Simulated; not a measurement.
# How the magnetic order of MnPd melts

MnPd in the tetragonal space group P4/mmm, with a = 2.877 Å and c = 3.585 Å. Classical Heisenberg spins (576 of them), simulated by Monte Carlo with exchange couplings computed with PBEsol.

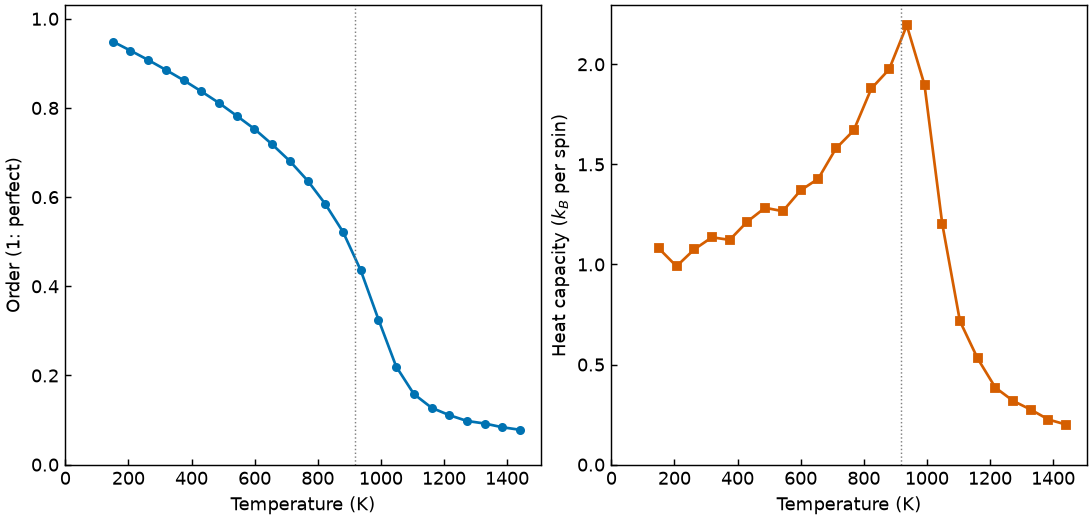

The heat capacity peaks near 918 K, where the antiferromagnetic order breaks down; the grid of temperatures makes this uncertain by some 56 K. Mean-field theory with the same couplings puts the transition at 1239 K, about 30 % higher, because it leaves out the fluctuations of neighbouring spins. Couplings and temperature belong to the order that was computed; the real material may order differently. Above the peak a little order remains because the simulated piece of crystal is finite, and the scatter of the points is statistical. Towards low temperature the heat capacity tends to one k_B per spin, not to zero: the spins are classical vectors.

Cost of the run (SCF, exchange couplings and bands, from a saved state, PBEsol, spin-polarised, MnPd, 4 atoms, k-mesh 7×14×10, cutoff 420 eV): 19 min of wall time on 4 threads of Intel Xeon 6975P-C (Granite Rapids), shared host. The earlier runs whose files it reads are not counted.
